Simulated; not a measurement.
## Geometry relaxation of YN (part 1 of 2)

- system: YN (interface cell, 12 atoms in the cell)
- method: DFT PBEsol, scalar-relativistic, plane waves, PAW, no spin polarisation

The structure derives from an entry of the Crystallography Open Database. It belongs to a series of runs on one base structure; here: antiphase boundary on (1 1 1), species swapped. Figures and captions count atoms from 1; the log counts them from 0 in places.

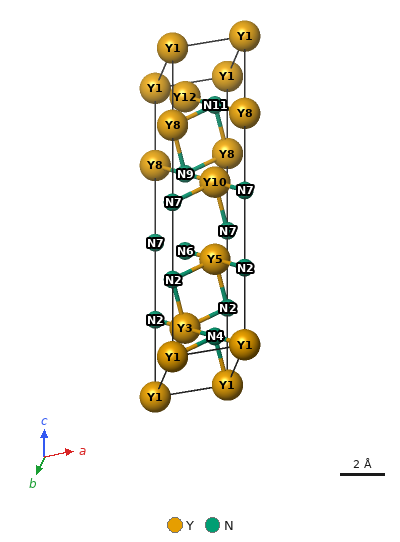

**Figure 1.** The input geometry (ball-and-stick view of the cell of the calculation, seen at an oblique angle; atoms are numbered from 1 in the order of the input).

### Summary

```csv
quantity,value
outcome,converged
electrons treated,96
free energy,−25055.0770 eV
Fermi energy,11.551 eV
gap on the k-point mesh,none (metallic)
final volume,186.57 Å³
largest force (length of the vector) at the end,0.013 eV/Å
hardware,"2 threads of Intel Xeon (Granite Rapids), 192 GiB of memory available, shared host"
wall time,1.9 min (CPU time 3.7 min)
peak memory,0.74 GiB
```

### Input file
```yaml
crystal:
  lattice:
    - [3.4339317263, 0.0, 0.0]
    - [-1.7169658631, 2.9738721098, 0.0]
    - [0.0, 0.0, 16.8227610819]
  atoms:
    - { symbol: "Y", position: [0.0, 0.0, 0.0] }
    - { symbol: "N", position: [0.0, 0.0, 0.25] }
    - { symbol: "Y", position: [0.3333333333, 0.6666666667, 0.1666666667] }
    - { symbol: "N", position: [0.6666666667, 0.3333333333, 0.0833333333] }
    - { symbol: "Y", position: [0.6666666667, 0.3333333333, 0.3333333333] }
    - { symbol: "N", position: [0.3333333333, 0.6666666667, 0.4166666667] }
    - { symbol: "N", position: [1.0, 1.0, 0.5] }
    - { symbol: "Y", position: [0.0, 0.0, 0.75] }
    - { symbol: "N", position: [0.3333333333, 0.6666666667, 0.6666666667] }
    - { symbol: "Y", position: [0.6666666667, 0.3333333333, 0.5833333333] }
    - { symbol: "N", position: [0.6666666667, 0.3333333333, 0.8333333333] }
    - { symbol: "Y", position: [0.3333333333, 0.6666666667, 0.9166666667] }
basis:
  ecutwfc: 420
kpoints:
  mp_grid: { grid: [12, 12, 2] }
hamiltonian:
  xc: pbesol
scf:
  occupations: { method: gaussian, width: 0.05 }
output:
  forces: true
  stress: true
  eigenvalues: true
  populations: true
  write_density: true
  write_potential: true
  elf: true
  volumetric_format: npy
relax:
  adjacent_minimum: "off"
  f_tol: 0.02
  max_steps: 45
  cell: { fix: [a, b, alpha, beta, gamma], stress_tol: 0.1 }
```

Run as:
```bash
dft run input.yaml --threads 2 --pin off --max-ram 5120MiB --backend cpu --events-out ev --progress --plain --runs-dir out
```

### The program's output
```
Engine: dft, x86_64-unknown-linux-gnu
Pseudopotentials: kind: paw
Pseudopotential: Y, paw, valence charge 11, recommended cutoff 420 eV (normal), Y.paw
Pseudopotential: N, paw, valence charge 5, recommended cutoff 420 eV (normal), N.paw
Functional definition: PBEsol
  exchange = pbesol_x
  correlation = pbesol_c
Crystal: 12 atoms, lattice volume = 171.795 Å³
Basis set: ecut = 420 eV, 3333 PW (Γ), exchange–correlation on 48×48×240 points (8 copies of the dense FFT grid, shifted against one another)
Bands: 60, of which v1, the nominal top of the filled ones, is band 48 counted from 1 (47 counted from 0)
Symmetry: 12 space group operations
Space group: P-3m1 (ITA 164), of the structure as read, at distance tolerance 5.6e-5 Å
k-points: 38 of 288
Non-local potential: Y, projectors of the file, l = 0: 3, l = 1: 2, l = 2: 2, l = 3: 1
Non-local potential: N, projectors of the file, l = 0: 2, l = 1: 2, l = 2: 1
PAW form: soft (Blöchl's): semilocal exchange-correlation on the pseudo side does not see the compensation charge
PAW frozen core: Y, regenerated for the run's functional, and the local potential with it (the file was generated under x = pbe(κ = 0.804, μ = 0.2195149727645171), c = pbe(β = 0.06672455060314922))
PAW frozen core: N, regenerated for the run's functional, and the local potential with it (the file was generated under x = pbe(κ = 0.804, μ = 0.2195149727645171), c = pbe(β = 0.06672455060314922))
PAW one-centre angular grid: Y, 590 points (default); XC on 64 Gauss nodes
PAW one-centre angular grid: N, 110 points (default); XC on 64 Gauss nodes
Initial density: superposition of atomic densities (neutral atoms: chi_scale 0, normalization atom), corrected by the library's trained network
Initial wavefunctions: pseudopotential atomic-orbital guess
Functional: x = pbesol(κ = 0.804, μ = 0.12345679012345678), c = pbesol(β = 0.046)
SCF iter   1: F=—  HF=-25048.307066 eV  |F-HF|=—  |Δ(HF+E_count)|=         —  Δρ=1.69e-2  dr2=4.29e-1  ethr=1.77e-3  ⟨swp⟩=5.2  Hψ=8032  notcnv=0  defer=39
preconditioner: auto → Kerker (q_TF=auto, 2.476 Å⁻¹)  [metal: Δε(μ)=0.004 eV  Ē_g=14.758 eV  σ=0.050 eV  W_gap=0.04  n_scr=54 (ndim 8)  ℏωp=26.0 eV  f_vac=0.000  D(μ)=11.59/eV (n_scr^D=108)]
SCF iter   2: F=—  HF=-25048.238537 eV  |F-HF|=—  |Δ(HF+E_count)|=   6.85e-2  Δρ=7.71e-3  dr2=1.13e-1  ethr=4.47e-4  ⟨swp⟩=1.7  Hψ=2762  notcnv=0  defer=134
SCF iter   3: F=—  HF=-25048.215592 eV  |F-HF|=—  |Δ(HF+E_count)|=   2.29e-2  Δρ=2.19e-3  dr2=2.24e-2  ethr=1.18e-4  ⟨swp⟩=2.4  Hψ=2972  notcnv=0  defer=146
SCF iter   4: F=—  HF=-25048.212425 eV  |F-HF|=—  |Δ(HF+E_count)|=   3.17e-3  Δρ=6.68e-4  dr2=1.94e-3  ethr=2.33e-5  ⟨swp⟩=2.5  Hψ=3598  notcnv=0  defer=146
SCF iter   5: F=—  HF=-25048.212227 eV  |F-HF|=—  |Δ(HF+E_count)|=   1.98e-4  Δρ=2.13e-4  dr2=3.90e-4  ethr=2.03e-6  ⟨swp⟩=2.3  Hψ=2713  notcnv=0  defer=146
SCF iter   6: F=—  HF=-25048.212204 eV  |F-HF|=—  |Δ(HF+E_count)|=   2.30e-5  Δρ=7.18e-5  dr2=2.70e-5  ethr=4.07e-7  ⟨swp⟩=1.2  Hψ=2128  notcnv=0  defer=146
SCF iter   7: F=—  HF=-25048.212069 eV  |F-HF|=—  |Δ(HF+E_count)|=   1.35e-4  Δρ=1.97e-5  dr2=1.20e-6  ethr=2.81e-8  ⟨swp⟩=1.0  Hψ=2243  notcnv=0  defer=160
SCF iter   8: F=—  HF=-25048.212069 eV  |F-HF|=—  |Δ(HF+E_count)|=   7.49e-8  Δρ=6.29e-6  dr2=1.58e-7  ethr=1.25e-9  ⟨swp⟩=2.0  Hψ=2882  notcnv=0  defer=160
SCF iter   9: F=-25048.212069 eV  HF=-25048.212069 eV  |F-HF|=3.98e-8  |Δ(HF+E_count)|=   1.85e-8  Δρ=2.05e-6  dr2=4.48e-8  ethr=1.04e-10  ⟨swp⟩=15.0  Hψ=14218  notcnv=0
SCF 1 converged in 9 iterations: F = -25048.212069 eV  dr2 = 4.48e-8
  greatest PAW one-centre occupation: 0.993 electrons in one spin orbital (limit 2), on the Y atom at site 7 (counted from 0), in its partial waves of l = 0
relax step   1: F+E_penalty+E_count = -25048.21206929 eV  Δ(F+E_penalty+E_count) = +0.000e0 eV  max|allowed force component| = 7.587e0 eV/Å  Δτ_max = 0.0000 Å  P = +1.521 GPa  Ω = 171.795 Å³  fix = [a, b, alpha, beta, gamma]  reactions: a +4.242, b +4.242 GPa  (9 SCF iters, dr2 threshold 1.00e-7 eV, accepted)
Crystal: 12 atoms, lattice volume = 169.662 Å³
Basis set: ecut = 420 eV, 3319 PW (Γ), exchange–correlation on 48×48×240 points (8 copies of the dense FFT grid, shifted against one another)
Initial density: handed on by an earlier stage of this run
Initial wavefunctions: those handed on with the density
SCF iter   1: F=—  HF=-25052.741451 eV  |F-HF|=—  |Δ(HF+E_count)|=         —  Δρ=6.84e-2  dr2=1.18e2  ethr=3.10e-3  ⟨swp⟩=6.7  Hψ=7796  notcnv=0  defer=44
preconditioner: auto → Kerker (q_TF=auto, 2.481 Å⁻¹)  [metal: Δε(μ)=0.026 eV  Ē_g=15.035 eV  σ=0.050 eV  W_gap=0.29  n_scr=54 (ndim 8)  ℏωp=26.1 eV  f_vac=0.000  D(μ)=8.17/eV (n_scr^D=80)]
SCF iter   2: F=—  HF=-25050.986055 eV  |F-HF|=—  |Δ(HF+E_count)|=    1.76e0  Δρ=2.20e-2  dr2=1.73e1  ethr=3.10e-3  ⟨swp⟩=2.1  Hψ=2960  notcnv=0  defer=213
SCF iter   3: F=—  HF=-25050.617755 eV  |F-HF|=—  |Δ(HF+E_count)|=   3.68e-1  Δρ=4.50e-3  dr2=1.30e-1  ethr=3.10e-3  ⟨swp⟩=2.0  Hψ=2389  notcnv=0  defer=213
SCF iter   4: F=—  HF=-25050.608232 eV  |F-HF|=—  |Δ(HF+E_count)|=   9.52e-3  Δρ=2.90e-3  dr2=1.37e-1  ethr=1.35e-4  ⟨swp⟩=2.4  Hψ=2877  notcnv=0  defer=204
SCF iter   5: F=—  HF=-25050.608349 eV  |F-HF|=—  |Δ(HF+E_count)|=   1.17e-4  Δρ=2.68e-3  dr2=2.26e-1  ethr=1.35e-4  ⟨swp⟩=1.0  Hψ=2076  notcnv=0  defer=204
SCF iter   6: F=—  HF=-25050.606370 eV  |F-HF|=—  |Δ(HF+E_count)|=   1.98e-3  Δρ=4.72e-4  dr2=3.83e-3  ethr=1.35e-4  ⟨swp⟩=1.2  Hψ=2160  notcnv=0  defer=192
SCF iter   7: F=—  HF=-25050.606283 eV  |F-HF|=—  |Δ(HF+E_count)|=   8.69e-5  Δρ=2.45e-4  dr2=1.53e-3  ethr=3.99e-6  ⟨swp⟩=1.0  Hψ=2088  notcnv=0  defer=192
SCF iter   8: F=—  HF=-25050.606255 eV  |F-HF|=—  |Δ(HF+E_count)|=   2.80e-5  Δρ=6.15e-5  dr2=3.43e-5  ethr=1.59e-6  ⟨swp⟩=1.0  Hψ=2088  notcnv=0  defer=192
SCF iter   9: F=—  HF=-25050.606098 eV  |F-HF|=—  |Δ(HF+E_count)|=   1.57e-4  Δρ=1.52e-5  dr2=3.03e-6  ethr=3.58e-8  ⟨swp⟩=2.0  Hψ=2805  notcnv=0  defer=192
SCF iter  10: F=—  HF=-25050.606098 eV  |F-HF|=—  |Δ(HF+E_count)|=   4.54e-7  Δρ=1.78e-5  dr2=1.08e-5  ethr=1.25e-9  ⟨swp⟩=17.1  Hψ=16897  notcnv=0
SCF iter  11: F=-25050.606098 eV  HF=-25050.606098 eV  |F-HF|=6.12e-8  |Δ(HF+E_count)|=   7.64e-8  Δρ=1.45e-6  dr2=6.27e-8  ethr=1.25e-9  ⟨swp⟩=6.0  Hψ=12471  notcnv=0
the search or the solves at the SCF's close seem to have found levels that the self-consistency loop had missed (the run counts 3). By its estimate they hold under 1e-12 electrons; where the run keeps them, the occupations were computed again with them
SCF 2 converged in 11 iterations: F = -25050.606098 eV  dr2 = 6.27e-8
relax step   2: F+E_penalty+E_count = -25050.60609754 eV  Δ(F+E_penalty+E_count) = -2.394e0 eV  max|allowed force component| = 2.409e0 eV/Å  Δτ_max = 0.1996 Å  P = +3.242 GPa  Ω = 169.662 Å³  energy of the carried Pulay correction = +4.121e-3 eV  fix = [a, b, alpha, beta, gamma]  reactions: a +4.074, b +4.074 GPa  (11 SCF iters, dr2 threshold 1.20e-6 eV, accepted)
[... from here on the SCF iterations and repeated set-up lines of each step are left out, up to the last step ...]
SCF 3 converged in 14 iterations: F = -25052.035546 eV  dr2 = 1.12e-6
relax step   3: F+E_penalty+E_count = -25052.03554628 eV  Δ(F+E_penalty+E_count) = -1.429e0 eV  max|allowed force component| = 1.592e0 eV/Å  Δτ_max = 0.1948 Å  P = +4.649 GPa  Ω = 169.872 Å³  energy of the carried Pulay correction = +3.713e-3 eV  fix = [a, b, alpha, beta, gamma]  reactions: a +5.005, b +5.005 GPa  (14 SCF iters, dr2 threshold 1.20e-6 eV, accepted)
SCF 4 converged in 15 iterations: F = -25053.398126 eV  dr2 = 6.99e-7
relax step   4: F+E_penalty+E_count = -25053.39812561 eV  Δ(F+E_penalty+E_count) = -1.363e0 eV  max|allowed force component| = 2.463e0 eV/Å  Δτ_max = 0.2000 Å  P = +5.747 GPa  Ω = 174.767 Å³  energy of the carried Pulay correction = -5.656e-3 eV  fix = [a, b, alpha, beta, gamma]  reactions: a +5.879, b +5.879 GPa  (15 SCF iters, dr2 threshold 1.20e-6 eV, accepted)
SCF 5 converged in 15 iterations: F = -25054.603755 eV  dr2 = 1.02e-6
relax step   5: F+E_penalty+E_count = -25054.60375478 eV  Δ(F+E_penalty+E_count) = -1.206e0 eV  max|allowed force component| = 1.002e0 eV/Å  Δτ_max = 0.1947 Å  P = +6.509 GPa  Ω = 179.016 Å³  energy of the carried Pulay correction = -1.358e-2 eV  fix = [a, b, alpha, beta, gamma]  reactions: a +7.429, b +7.429 GPa  (15 SCF iters, dr2 threshold 1.20e-6 eV, accepted)
SCF 6 converged in 13 iterations: F = -25054.984233 eV  dr2 = 8.98e-7
relax step   6: F+E_penalty+E_count = -25054.98423263 eV  Δ(F+E_penalty+E_count) = -3.805e-1 eV  max|allowed force component| = 5.287e-1 eV/Å  Δτ_max = 0.1993 Å  P = +4.257 GPa  Ω = 186.837 Å³  energy of the carried Pulay correction = -2.767e-2 eV  fix = [a, b, alpha, beta, gamma]  reactions: a +7.118, b +7.118 GPa  (13 SCF iters, dr2 threshold 1.20e-6 eV, accepted)
SCF 7 converged in 8 iterations: F = -25055.010746 eV  dr2 = 1.21e-7
relax step   7: F+E_penalty+E_count = -25055.01074635 eV  Δ(F+E_penalty+E_count) = -2.651e-2 eV  max|allowed force component| = 2.110e-1 eV/Å  Δτ_max = 0.0327 Å  P = +5.531 GPa  Ω = 185.849 Å³  energy of the carried Pulay correction = -2.592e-2 eV  fix = [a, b, alpha, beta, gamma]  reactions: a +8.221, b +8.221 GPa  (8 SCF iters, dr2 threshold 1.20e-6 eV, accepted)
SCF 8 converged in 10 iterations: F = -25055.005147 eV  dr2 = 1.70e-7
relax step   8: F+E_penalty+E_count = -25055.00514738 eV  Δ(F+E_penalty+E_count) = +5.599e-3 eV  max|allowed force component| = 2.498e-1 eV/Å  Δτ_max = 0.0420 Å  P = +5.541 GPa  Ω = 184.799 Å³  energy of the carried Pulay correction = -2.405e-2 eV  fix = [a, b, alpha, beta, gamma]  (10 SCF iters, dr2 threshold 1.20e-6 eV, rejected (line search))
SCF 9 converged in 11 iterations: F = -25055.020461 eV  dr2 = 4.03e-11
relax step   9: F+E_penalty+E_count = -25055.02046126 eV  Δ(F+E_penalty+E_count) = -9.715e-3 eV  max|allowed force component| = 2.771e-2 eV/Å  Δτ_max = 0.0148 Å  P = +5.371 GPa  Ω = 185.562 Å³  energy of the carried Pulay correction = -2.541e-2 eV  fix = [a, b, alpha, beta, gamma]  reactions: a +7.938, b +7.938 GPa  (11 SCF iters, accepted)
SCF 10 converged in 7 iterations: F = -25055.020440 eV  dr2 = 2.32e-8
relax step  10: F+E_penalty+E_count = -25055.02044045 eV  Δ(F+E_penalty+E_count) = +2.081e-5 eV  max|allowed force component| = 1.273e-2 eV/Å  Δτ_max = 0.0054 Å  P = +5.219 GPa  Ω = 185.797 Å³  energy of the carried Pulay correction = -2.583e-2 eV  fix = [a, b, alpha, beta, gamma]  reactions: a +7.858, b +7.858 GPa  (7 SCF iters, dr2 threshold 1.40e-7 eV, accepted)
SCF 11 converged in 8 iterations: F = -25055.075109 eV  dr2 = 1.08e-10
relax step  11: F+E_penalty+E_count = -25055.07510905 eV  Δ(F+E_penalty+E_count) = -5.467e-2 eV  max|allowed force component| = 1.411e-2 eV/Å  Δτ_max = 0.0000 Å  P = +5.607 GPa  Ω = 185.797 Å³  fix = [a, b, alpha, beta, gamma]  reactions: a +8.057, b +8.057 GPa  stress off target by 7.08e-1 GPa on what of the cell is left free  SCF on the basis re-selected at this cell (its energy is not comparable with the rows above)  (8 SCF iters)
SCF 12 converged in 10 iterations: F = -25055.075586 eV  dr2 = 2.41e-8
relax step  12: F+E_penalty+E_count = -25055.07558599 eV  Δ(F+E_penalty+E_count) = -4.769e-4 eV  max|allowed force component| = 1.270e-2 eV/Å  Δτ_max = 0.0055 Å  P = +5.261 GPa  Ω = 186.572 Å³  energy of the carried Pulay correction = -1.410e-3 eV  fix = [a, b, alpha, beta, gamma]  reactions: a +7.888, b +7.888 GPa  (10 SCF iters, dr2 threshold 1.20e-6 eV, accepted)
iter 1 solved again at ethr=1.51e-7 eV; its pass at ethr=3.10e-3 eV (dr2=1.45e-4 eV) is discarded
SCF iter   1: F=—  HF=-25055.077345 eV  |F-HF|=—  |Δ(HF+E_count)|=         —  Δρ=2.29e-5  dr2=5.36e-7  ethr=1.51e-7  ⟨swp⟩=3.1  Hψ=14958  notcnv=0
preconditioner: auto → Kerker (q_TF=auto, 2.442 Å⁻¹)  [metal: Δε(μ)=0.019 eV  Ē_g=14.750 eV  σ=0.050 eV  W_gap=0.22  n_scr=56 (ndim 8)  ℏωp=24.9 eV  f_vac=0.000  D(μ)=3.69/eV (n_scr^D=10)]
SCF iter   2: F=—  HF=-25055.076964 eV  |F-HF|=—  |Δ(HF+E_count)|=   3.81e-4  Δρ=1.14e-5  dr2=6.60e-8  ethr=5.58e-10  ⟨swp⟩=2.2  Hψ=3798  notcnv=0
SCF iter   3: F=—  HF=-25055.076964 eV  |F-HF|=—  |Δ(HF+E_count)|=   1.10e-7  Δρ=1.88e-6  dr2=3.38e-9  ethr=6.88e-11  ⟨swp⟩=2.2  Hψ=3118  notcnv=0
SCF iter   4: F=—  HF=-25055.076964 eV  |F-HF|=—  |Δ(HF+E_count)|=   2.89e-9  Δρ=1.74e-7  dr2=9.28e-10  ethr=3.52e-12  ⟨swp⟩=1.4  Hψ=2463  notcnv=0
iter 5 did not close the SCF: its close was put off for the readings that it lacked (scf_convergence_deferred on its scf_iter line)
SCF iter   5: F=-25055.076964 eV  HF=-25055.076964 eV  |F-HF|=1.78e-10  |Δ(HF+E_count)|=  4.37e-11  Δρ=1.09e-7  dr2=1.97e-10  ethr=1.00e-12  ⟨swp⟩=1.0  Hψ=2280  notcnv=0
SCF iter   6: F=-25055.076964 eV  HF=-25055.076964 eV  |F-HF|=7.28e-12  |Δ(HF+E_count)|=  1.09e-11  Δρ=3.16e-8  dr2=1.40e-11  ethr=1.00e-12  ⟨swp⟩=5.1  Hψ=9530  notcnv=0
SCF 13 converged in 6 iterations: F = -25055.076964 eV  dr2 = 1.40e-11
relax step  13: F+E_penalty+E_count = -25055.07696386 eV  Δ(F+E_penalty+E_count) = -1.378e-3 eV  max|allowed force component| = 1.261e-2 eV/Å  Δτ_max = 0.0000 Å  P = +5.263 GPa  Ω = 186.572 Å³  fix = [a, b, alpha, beta, gamma]  reactions: a +7.886, b +7.886 GPa  stress off target by 1.88e-2 GPa on what of the cell is left free  SCF on the basis re-selected at this cell (its energy is not comparable with the rows above)  (6 SCF iters)
```

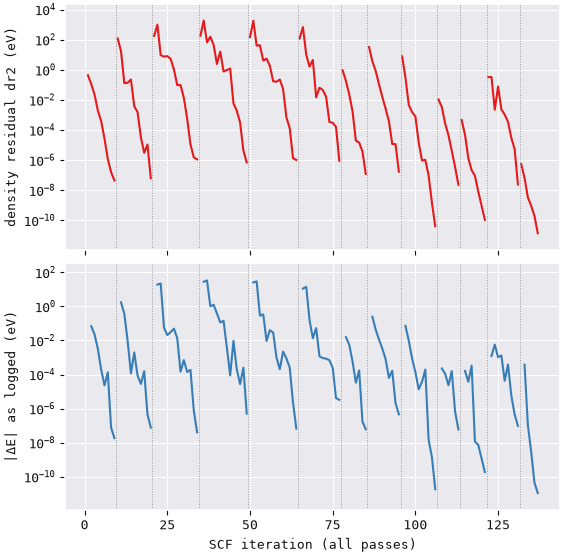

**Figure 2.** Convergence of the self-consistent field: density residual dr2 and size of the energy change against the SCF iteration. The dotted lines part the SCF passes of the relaxation: geometry steps, rejected trials and re-solves on a re-selected basis. The 13 passes take 6 to 15 iterations each, 137 in all.

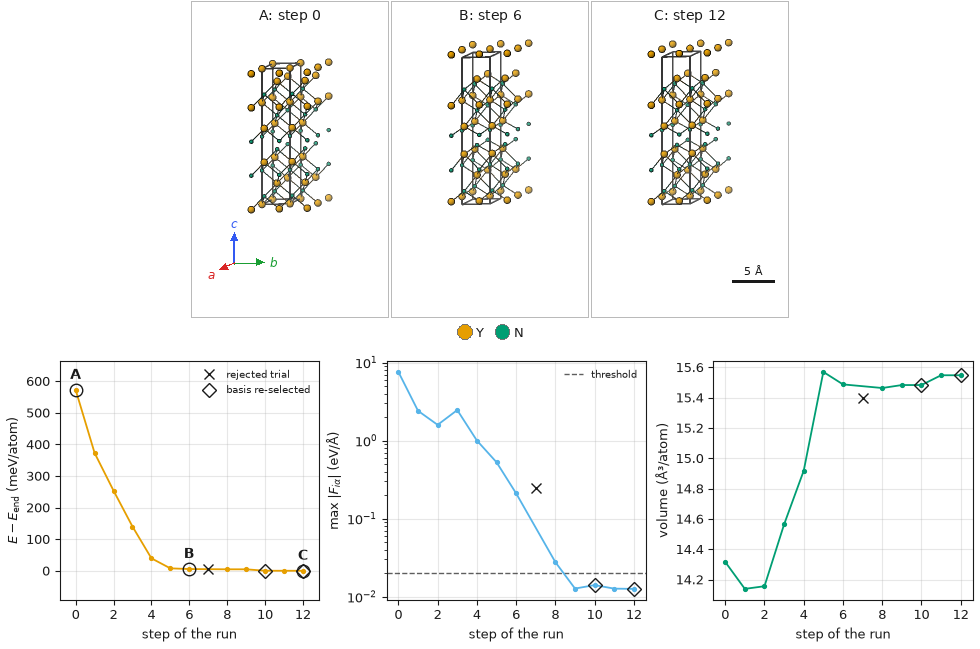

**Figure 3.** Frames of the relaxation (ball-and-stick view of the cell of the calculation, repeated 2 × 2 × 1, seen slightly off an axis) above the curves, on which the letters mark them (the first geometry is step 0 here and step 1 in the log).

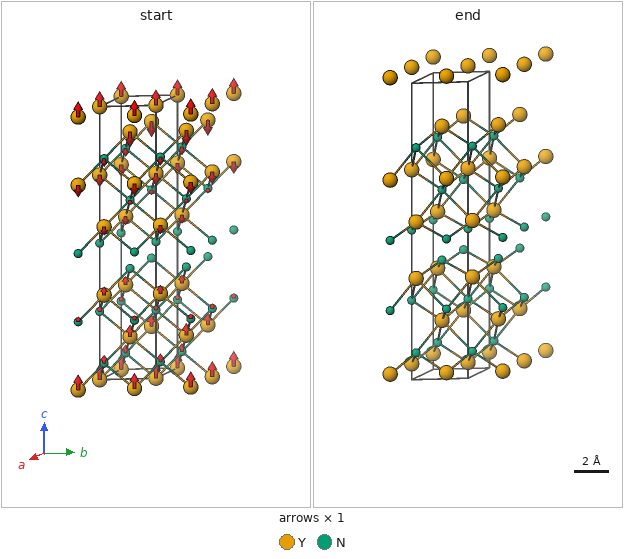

**Figure 4.** Before (left) and after (right) the relaxation, at one scale (ball-and-stick view of the cell of the calculation, repeated 2 × 2 × 1, seen slightly off an axis). The red arrows give the displacements (without the part carried along by the change of the cell), at true length. After 10 geometry steps the energy has fallen by 572 meV per atom. The largest force component goes from 7.6 to 0.013 eV/Å. Pressure: 1.52 GPa at the start and 5.26 GPa at the end. The line search rejected the trial step at point 7 (counted from 0) and went back. The basis was re-selected once at an unchanged geometry, which shifts the energy a little without any move. The largest moves relative to the cell, 0.98 Å, are those of Y1 and Y12. By element the largest moves are Y 0.98 Å, N 0.53 Å. Cell: a = b stay at 3.434 Å, c 16.823 → 18.270 Å (+8.6 %). Volume +8.6 %. Distances before and after: N7–Y10 2.428 → 2.175 Å, Y3–N4 2.428 → 2.649 Å, N2–Y5 2.428 → 2.640 Å, N11–Y12 2.428 → 2.254 Å. Among the angles that change: N2–Y5–N6 180.0° → 163.0°, Y5–N6–Y5 90.0° → 104.2°, N6–Y5–N6 90.0° → 104.2°. The energy change given includes the shifts at the re-selections in mid-walk, which come without any move. A last SCF at the same geometry on a re-selected plane-wave basis shifts the energy by −0.1 meV per atom. (Atoms are counted from 1 in the order of the input.)

```
basis re-selected at this cell: Δ(F+E_penalty+E_count) = -1.378e-3 eV, ΔP = +0.002 GPa vs the last step (what re-selecting the basis moved, of the pressure what is left beyond the Pulay correction that the steps carried, after the strain that the cell walked since its last selection, with what the two solves' SCF thresholds leave and, on support functions, any second-order correction that the steps lacked; it is no measure of the basis error at this ecutwfc). This SCF's stress stands 1.88e-2 GPa from its target on what of the cell is left free (relax.cell.stress_tol is 1.00e-1 GPa) and its largest allowed force component is 1.26e-2 eV/Å (relax.f_tol is 2.00e-2 eV/Å): within both
SCF converged after 6 iterations
Free energy (F): -25055.076964 eV
Harris-Foulkes:  -25055.076964 eV  (|F-HF|=7.28e-12)
Internal energy: -25055.072348 eV  (E = F + TS)
E sigma→0 (E₀):  -25055.074656 eV
Entropy (-TS):   -0.004615 eV (-0.385 meV/atom)
Fermi energy:    11.550595 eV
```
